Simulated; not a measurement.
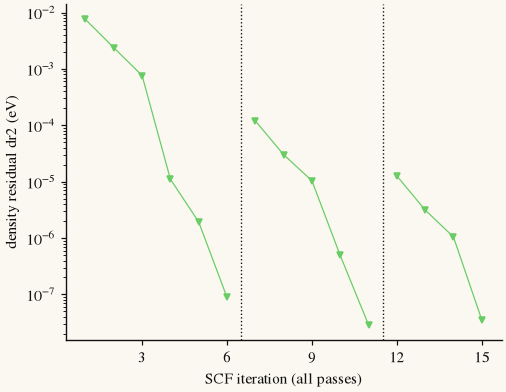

The plot shows the SCF iterations of a calculation: density residual dr2. Each stretch between dotted lines is the SCF of one geometry step of a relaxation. The starting density is a sum of atomic densities corrected by a trained network.

MoS$_{2}$ (6 atoms in the cell), run with an electronic-structure code.

```
crystal:
  lattice:
    - [3.169, 0.0, 0.0]
    - [-1.5845, 2.7444345046, 0.0]
    - [0.0, 0.0, 12.324]
  atoms:
    - { symbol: Mo, position: [0.3333333333, 0.6666666667, 0.25] }
    - { symbol: Mo, position: [0.6666666667, 0.3333333333, 0.75] }
    - { symbol: S, position: [0.3333333333, 0.6666666667, 0.623] }
    - { symbol: S, position: [0.6666666667, 0.3333333333, 0.123] }
    - { symbol: S, position: [0.3333333333, 0.6666666667, 0.877] }
    - { symbol: S, position: [0.6666666667, 0.3333333333, 0.377] }
basis:
  ecutwfc: 420
kpoints:
  mp_grid: { grid: [12, 11, 5] }
hamiltonian:
  xc: pbe
  dispersion: d3bj
scf:
  occupations: { method: gaussian, width: 0.02 }
  max_iter: 60
output:
  forces: true
  eigenvalues: true
  stress: true
relax:
  adjacent_minimum: "off"
  f_tol: 0.01
  max_steps: 40
```

Launched with:
```bash
dft run input.yaml --threads 1 --pin off --max-ram 2560MiB --backend cpu --events-out ev --progress --plain --runs-dir out
```

Was self-consistency reached?

Converged, in 15 iterations in all. There are 3 passes, of 6, 5 and 4 iterations. In pass 1, the residual falls at every step. The relaxation met its thresholds.

Is anything amiss with this input?

The input holds an odd setting (a mesh that breaks the symmetry). The SCF closed; whether the result suffers isn't judged here.

A run of the calculation behind this (6 atoms in its input) took 92 s (wall time) on one thread of Arm Neoverse V1. The host was shared, and the program was a development build.
